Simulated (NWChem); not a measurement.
**COF2 (carbonyl fluoride): HF/3-21G**

Aim: the vertical singlet–triplet gap of COF2 (carbonyl fluoride) at HF/3-21G, from 2 runs. 

The calculation is run with NWChem 7.3.0.

1 further run of the same task is left out (set aside as unsound or not needed). Runs told in other sessions of the task aren't counted.

**What was measured.**

From NIST CCCBDB, for the gas: dipole moment 0.95 D.

The runs below are set against these values where they give the same quantity.

### 1 The molecule

The species is COF2 (4 atoms), meant as a singlet with charge 0. SMILES: `O=C(F)F`. Geometry: relaxed at PBE0-D4/def2-TZVP.

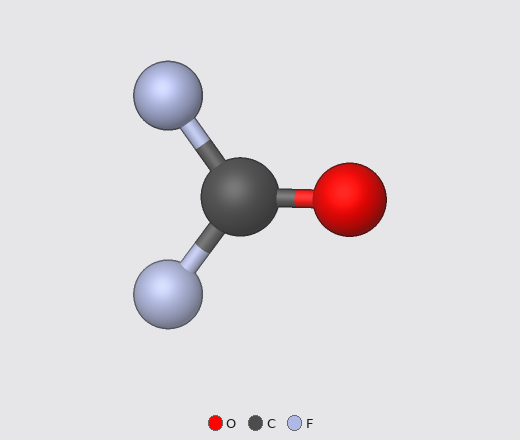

Viewed from a chosen angle; oxygen red, carbon dark grey, fluorine light blue.

### 2 Energy and forces at HF/3-21G

run.py

```python
from ase import Atoms
from ase.calculators.nwchem import NWChem

molecule = Atoms(['O', 'C', 'F', 'F'], positions=[
    [-1.242660, -0.157400, 0.153910],
    [-0.091830, -0.011630, 0.011370],
    [0.845490, -0.826670, 0.424670],
    [0.488990, 0.995700, -0.589960],
])

calc = NWChem(
    label='mymol',
    theory='scf',
    memory='2200 mb',
    basis='3-21G',
    basispar='spherical bse',
    scf={'nopen': '0', 'rhf': None, 'thresh': '1e-08', 'maxiter': '80'},
)
molecule.calc = calc

forces = molecule.get_forces()
print(f"energy = {molecule.get_potential_energy():.6f} eV")
print("forces (eV/A):")
for s, f in zip(molecule.symbols, forces):
    print(f"{s:2s} {f[0]:10.5f} {f[1]:10.5f} {f[2]:10.5f}")
print("dipole (e A):", molecule.get_dipole_moment().round(4))
```

Started as:

```sh
export ASE_NWCHEM_COMMAND="nwchem PREFIX.nwi > PREFIX.nwo"
python run.py
```

What it wrote:

```text
energy = -8432.913936 eV
forces (eV/A):
O    -0.18317   -0.02319    0.02268
C    -0.49684   -0.06309    0.06166
F     0.46352   -0.58853    0.30956
F     0.21649    0.67481   -0.39384
dipole (e A): [ 0.2044  0.0259 -0.0253]
```

The calculator wrote mymol.nwi:

```
title "mymol"

permanent_dir mymol

scratch_dir mymol

start mymol

geometry units angstrom nocenter noautosym noautoz
  O  -1.2426600000000001e+00 -1.5740000000000001e-01 1.5390999999999999e-01
  C  -9.1829999999999995e-02 -1.1630000000000000e-02 1.1370000000000000e-02
  F  8.4548999999999996e-01 -8.2667000000000002e-01 4.2466999999999999e-01
  F  4.8898999999999998e-01 9.9570000000000003e-01 -5.8996000000000004e-01
end

memory 2200 mb

basis spherical bse noprint
   * library 3-21G
end

scf
  nopen 0
  rhf
  thresh 1e-08
  maxiter 80
end

task scf gradient
```

mymol.nwo:

```text
Northwest Computational Chemistry Package (NWChem) 7.3.0
             --------------------------------------------------------

           Job information
           ---------------

    nwchem branch   = 7.3.0
    use scalapack   = T
    input           = mymol.nwi
    prefix          = mymol.
    data base       = mymol/mymol.db
    status          = startup
    nproc           =        1

           Memory information
           ------------------

    heap     =     72089594 doubles =      550.0 Mbytes
    stack    =     72089599 doubles =      550.0 Mbytes
    global   =    144179200 doubles =     1100.0 Mbytes (distinct from heap & stack)
    total    =    288358393 doubles =     2200.0 Mbytes
    verify   = yes
    hardfail = no

           Directory information
           ---------------------

  0 permanent = mymol
  0 scratch   = mymol

                                NWChem Input Module
                                -------------------

                                       mymol
                                       -----

 Scaling coordinates for geometry "geometry" by  1.889725989
 (inverse scale =  0.529177249)

                             Geometry "geometry" -> ""
                             -------------------------

 Output coordinates in angstroms (scale by  1.889725989 to convert to a.u.)

  No.       Tag          Charge          X              Y              Z
 ---- ---------------- ---------- -------------- -------------- --------------
    1 O                    8.0000    -1.24266000    -0.15740000     0.15391000
    2 C                    6.0000    -0.09183000    -0.01163000     0.01137000
    3 F                    9.0000     0.84549000    -0.82667000     0.42467000
    4 F                    9.0000     0.48899000     0.99570000    -0.58996000

      Atomic Mass
      -----------

      O                 15.994910
      C                 12.000000
      F                 18.998400

 Effective nuclear repulsion energy (a.u.)     120.1364316426

            Nuclear Dipole moment (a.u.)
            ----------------------------
        X                 Y               Z
 ---------------- ---------------- ----------------
     2.8687174342     0.3633754103    -0.3554763557

            XYZ format geometry
            -------------------
     4
 geometry
 O                    -1.24266000    -0.15740000     0.15391000
 C                    -0.09183000    -0.01163000     0.01137000
 F                     0.84549000    -0.82667000     0.42467000
 F                     0.48899000     0.99570000    -0.58996000

 ==============================================================================
                                internuclear distances
 ------------------------------------------------------------------------------
       center one      |      center two      | atomic units |  angstroms
 ------------------------------------------------------------------------------
    2 C                |   1 O                |     2.20862  |     1.16875
    3 F                |   2 C                |     2.47379  |     1.30907
    4 F                |   2 C                |     2.47378  |     1.30907
 ------------------------------------------------------------------------------
                         number of included internuclear distances:          3
 ==============================================================================

 ==============================================================================
                                 internuclear angles
 ------------------------------------------------------------------------------
        center 1       |       center 2       |       center 3       |  degrees
 ------------------------------------------------------------------------------
    1 O                |   2 C                |   3 F                |   126.08
    1 O                |   2 C                |   4 F                |   126.08
    3 F                |   2 C                |   4 F                |   107.84
 ------------------------------------------------------------------------------
                            number of included internuclear angles:          3
 ==============================================================================

                                 NWChem SCF Module
                                 -----------------

                                       mymol

[... 39 lines left out ...]
         Quadratically convergent ROHF
[... 1 line left out ...]
 Convergence threshold     :          1.000E-08
[... 1 line left out ...]
 Final Fock-matrix accuracy:          1.000E-10
[... 11 lines left out ...]
       Final RHF  results
[... 2 lines left out ...]
         Total SCF energy =   -309.903873637087
      One-electron energy =   -667.911437089781
      Two-electron energy =    237.871131810124
 Nuclear repulsion energy =    120.136431642569
[... 3 lines left out ...]
             Final eigenvalues
[... 30 lines left out ...]
                       ROHF Final Molecular Orbital Analysis
[... 106 lines left out ...]
    17      1.044366  2 C  py                24      0.630998  3 F  s
    33     -0.631007  4 F  s                 18     -0.581465  2 C  pz
    13      0.473990  2 C  py                 8     -0.409583  1 O  py
[... 4 lines of this table left out ...]
              MO Center= -6.8D-02, -8.6D-03,  8.4D-03, r^2= 2.3D+00
   Bfn.  Coefficient  Atom+Function         Bfn.  Coefficient  Atom+Function
  ----- ------------  ---------------      ----- ------------  ---------------
    16      2.068068  2 C  px                 6      1.753559  1 O  s
    15     -0.866527  2 C  s                  7      0.681713  1 O  px
    24     -0.474067  3 F  s                 33     -0.474083  4 F  s
[... 4 lines of this table left out ...]
              MO Center= -7.5D-02, -9.6D-03,  9.3D-03, r^2= 1.6D+00
   Bfn.  Coefficient  Atom+Function         Bfn.  Coefficient  Atom+Function
  ----- ------------  ---------------      ----- ------------  ---------------
    18      1.035107  2 C  pz                14     -0.887068  2 C  pz
    17      0.586849  2 C  py                13     -0.502919  2 C  py

 Vector   22  Occ=0.000000D+00  E= 8.664356D-01
              MO Center= -1.6D-01, -2.0D-02,  2.0D-02, r^2= 1.6D+00
   Bfn.  Coefficient  Atom+Function         Bfn.  Coefficient  Atom+Function
  ----- ------------  ---------------      ----- ------------  ---------------
    17      1.276917  2 C  py                13     -0.879106  2 C  py
    18     -0.710941  2 C  pz                14      0.489454  2 C  pz
    24      0.462422  3 F  s                 33     -0.462411  4 F  s
    16     -0.249807  2 C  px                 8     -0.208170  1 O  py
    12      0.171980  2 C  px

 Vector   23  Occ=0.000000D+00  E= 9.502136D-01
              MO Center=  1.5D-01,  1.8D-02, -1.8D-02, r^2= 1.3D+00
   Bfn.  Coefficient  Atom+Function         Bfn.  Coefficient  Atom+Function
  ----- ------------  ---------------      ----- ------------  ---------------
    12      1.080763  2 C  px                15     -1.021682  2 C  s
    16     -0.968262  2 C  px                11      0.469984  2 C  s
     7      0.465274  1 O  px                24      0.402458  3 F  s
    33      0.402458  4 F  s                  3      0.175591  1 O  px

 Vector   24  Occ=0.000000D+00  E= 1.227274D+00
              MO Center= -3.8D-01, -4.9D-02,  4.8D-02, r^2= 1.1D+00
   Bfn.  Coefficient  Atom+Function         Bfn.  Coefficient  Atom+Function
  ----- ------------  ---------------      ----- ------------  ---------------
    11      1.467385  2 C  s                 15     -1.395093  2 C  s
    12     -0.449419  2 C  px                 3     -0.318225  1 O  px
    24      0.282433  3 F  s                 33      0.282432  4 F  s
     7     -0.224223  1 O  px

 Vector   25  Occ=0.000000D+00  E= 1.818521D+00
              MO Center= -1.1D+00, -1.4D-01,  1.4D-01, r^2= 1.1D+00
   Bfn.  Coefficient  Atom+Function         Bfn.  Coefficient  Atom+Function
  ----- ------------  ---------------      ----- ------------  ---------------
     9     -0.915985  1 O  pz                 5      0.879390  1 O  pz
     8     -0.519314  1 O  py                 4      0.498566  1 O  py
    18      0.255927  2 C  pz

 Vector   26  Occ=0.000000D+00  E= 1.828480D+00
              MO Center= -1.6D+00, -2.0D-01,  1.9D-01, r^2= 7.5D-01
   Bfn.  Coefficient  Atom+Function         Bfn.  Coefficient  Atom+Function
  ----- ------------  ---------------      ----- ------------  ---------------
     7      1.311460  1 O  px                 3     -0.965212  1 O  px
    11     -0.404405  2 C  s                 15     -0.344613  2 C  s
     6      0.304324  1 O  s                 16      0.256405  2 C  px
     2      0.189349  1 O  s                  8      0.166113  1 O  py
     9     -0.162435  1 O  pz                12      0.154879  2 C  px

 center of mass
 --------------
 x =   0.12527565 y =   0.01586827 z =  -0.01552144

 moments of inertia (a.u.)
 ------------------
         152.221939982476           3.299966415425           6.053084377467
           3.299966415425         189.441654812792          65.044203396176
           6.053084377467          65.044203396176         267.280491253816

  Mulliken analysis of the total density
  --------------------------------------

    Atom       Charge   Shell Charges
 -----------   ------   -------------------------------------------------------
    1 O    8     8.53   1.99  0.43  2.09  1.54  2.49
    2 C    6     4.75   1.98  0.47  1.49  0.22  0.58
    3 F    9     9.36   1.99  0.45  2.46  1.56  2.91
    4 F    9     9.36   1.99  0.45  2.46  1.56  2.91

       Multipole analysis of the density wrt the origin
       ------------------------------------------------

     L   x y z        total         open         nuclear
     -   - - -        -----         ----         -------
     0   0 0 0     -0.000000      0.000000     32.000000

     1   1 0 0      0.386196      0.000000      2.868717
[... 8 lines of this table left out ...]
     2   0 0 2    -14.106749      0.000000     17.661979

                              NWChem Gradients Module
                              -----------------------

                                       mymol

  wavefunction    =   RHF

                         RHF ENERGY GRADIENTS

    atom               coordinates                        gradient
                 x          y          z           x          y          z
   1 O      -2.348287  -0.297443   0.290848    0.003562   0.000451  -0.000441
   2 C      -0.173534  -0.021978   0.021486    0.009662   0.001227  -0.001199
   3 F       1.597744  -1.562180   0.802510   -0.009014   0.011445  -0.006020
   4 F       0.924057   1.881600  -1.114863   -0.004210  -0.013123   0.007659

                 ----------------------------------------
                 |  Time  |  1-e(secs)   |  2-e(secs)   |
                 ----------------------------------------
                 |  CPU   |       0.00   |       0.18   |
                 ----------------------------------------
                 |  WALL  |       0.00   |       0.18   |
                 ----------------------------------------

 Task  times  cpu:        0.9s     wall:        0.9s
 Total times  cpu:        0.9s     wall:        0.9s
```

Run time: 2.2 s. Hardware: 1 thread of Intel Xeon Platinum 8259CL at 2.50GHz (Skylake/Cascade Lake), shared host; peak memory 0.099 GiB.

(Part 1 of 2 ends here.)
